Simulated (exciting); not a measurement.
Consider SrZrO3, space group P4mm.

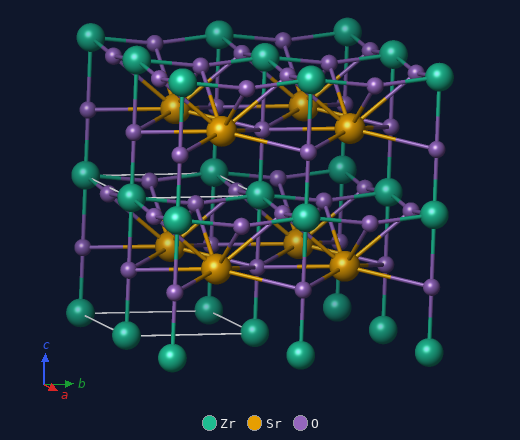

The structure (zirconium teal, strontium orange, oxygen purple). 2×2×2 cells are drawn. Some periodic images of atoms are drawn too.

```xyz
5
Lattice="4.1769 0.0000 0.0000 0.0000 4.1769 0.0000 0.0000 0.0000 4.2750" Properties=species:S:1:pos:R:3 pbc="T T T"
Zr    0.0000    0.0000    0.0197
Sr    2.0884    2.0884    2.3896
O     0.0000    2.0884    4.0643
O     2.0884    0.0000    4.0643
O     0.0000    0.0000    2.0477
```

Absorber: atom 1, with 1 O at 2.03 Å, 4 O at 2.10 Å and 1 O at 2.25 Å (distorted octahedral, site symmetry 4mm). Method: exciting, all-electron LAPW+lo, LDA, exchange and screened direct term (singlet BSE), 3×3×3 shifted k points, 37 conduction bands, |G+q| up to 3 bohr⁻¹ (2 in the exchange term), full RPA screening with nempty = 63, Lorentzian half width 0.79 eV.

Q: Predict the Zr L₃ near-edge structure at this level.

Bound core exciton? Yes on this mesh: the first bright state (over 5 % of the brightest) lies at -2.66 eV from the Kohn–Sham onset and at -2.91 eV from the lowest bare transition of its own mesh. Maxima (height): -2.5 eV (1.00) and 0.3 eV (0.69).

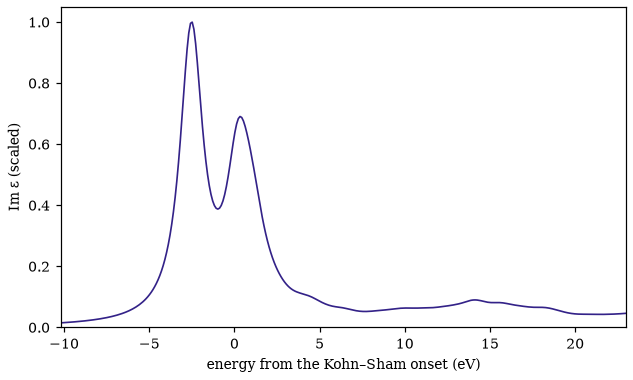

Energy from the Kohn–Sham onset, core level to the lowest empty state found on the meshes used; Im ε in relative units.

Binding energies aren't converged on 27 k points, and fine structure above the first lines is partly noise of the mesh. Exchange and the short-range direct term aren't converged in the kernel cutoff. The zero comes from the unshifted 4×4×4 ground-state mesh; it is exact only where the band minimum lies on that mesh. The conduction states carry no spin here, so the exchange coupling to the spinor core hole is only partly held. This core level is treated alone, with no coupling to its spin–orbit partner. The Kohn–Sham onset, 2168 eV, is no photon energy (tabulated edge of the element: 2223 eV): the scale needs a rigid shift. No quasiparticle correction widens the gap or stretches the bands. Vibrations and energy-dependent lifetimes are left out. The structure is a Materials Project entry, computed there, and may be a hypothetical form.

Wall times in the study that this comes from, which may hold more runs than are used here (exciting, LDA, LAPW, SrZrO3, 5 atoms), on shared hosts:

| run | k-mesh | empty bands | hardware | runs | wall time |
| --- | --- | --- | --- | --- | --- |
| SCF | 4×4×4 | – | 4 MPI ranks of Intel Xeon at 2.70GHz | 2 | 1.8 to 1.9 min each |
| core-level BSE | 3×3×3 | 37 | 4 MPI ranks of Intel Xeon at 2.70GHz | 1 | 20 min |
| independent-particle core spectrum, from stored matrix elements | 3×3×3 | 37 | 4 threads of Intel Xeon at 2.70GHz | 1 | 3 s |
| core-level BSE without the direct term, from stored matrix elements | 3×3×3 | 37 | 4 threads of Intel Xeon at 2.70GHz | 1 | 80 s |
| core-level BSE without exchange, from stored matrix elements | 3×3×3 | 37 | 4 threads of Intel Xeon at 2.70GHz | 1 | 90 s |
| core-level BSE, from stored matrix elements | 3×3×3 | 37 | 4 threads of Intel Xeon at 2.70GHz | 1 | 88 s |
| SCF (altered settings) | 4×4×4 | – | 4 MPI ranks of Intel Xeon at 2.70GHz | 1 | 2.2 min |
| core-level BSE (altered settings) | 2×2×2 | 37 | 4 MPI ranks of Intel Xeon at 2.70GHz | 1 | 5.3 min |

Each time is that of one step. Some steps read the files of earlier runs, which need not all be listed here.

[Banner, clock and machine lines of the logs are left out without a mark of their own.]

[Logs are printed without paths, hosts, clocks, repeated set-up lines and the standing remarks that a program may print on its own settings, such as how far it seeks lower states.]

[Hosts, paths, dates, database ids (printed as entryN), source tags and the programs' standing remarks are cut or masked in the printed files.]
